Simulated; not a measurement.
# Electron bands of Sr₃Cd₂

A slab with the composition Sr₃Cd₂, 7.7 Å thick; a = 4.003 Å in the plane. The bands below were calculated with the PBEsol functional and spin–orbit coupling (a plane-wave cutoff of 420 eV and 10 × 10 × 1 k-points). Zero is the Fermi level.

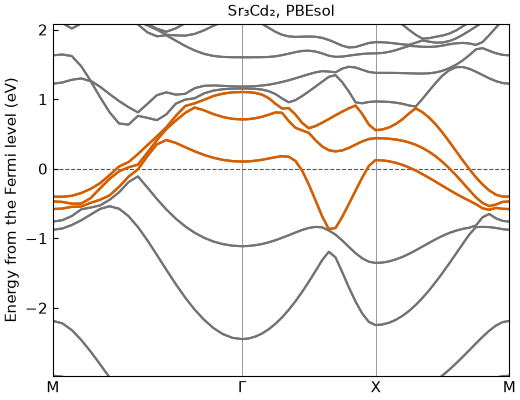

Three bands cross the Fermi level on these lines, each for both spins, so there is no gap. The lowest of them runs from −0.87 eV between X and Γ (about 35 % of the way from X) to 0.41 eV between Γ and M (about 40 % of the way from Γ). Another, higher up, runs from −0.54 eV between M and X (about 15 % of the way from M) to 0.88 eV between Γ and M (about 25 % of the way from Γ).

The run (SCF and bands, PBEsol, spin-orbit, Sr3Cd2, 5 atoms, k-mesh 10×10×1, cutoff 420 eV) took 2.9 min on 4 threads of Arm Neoverse V2, shared host.
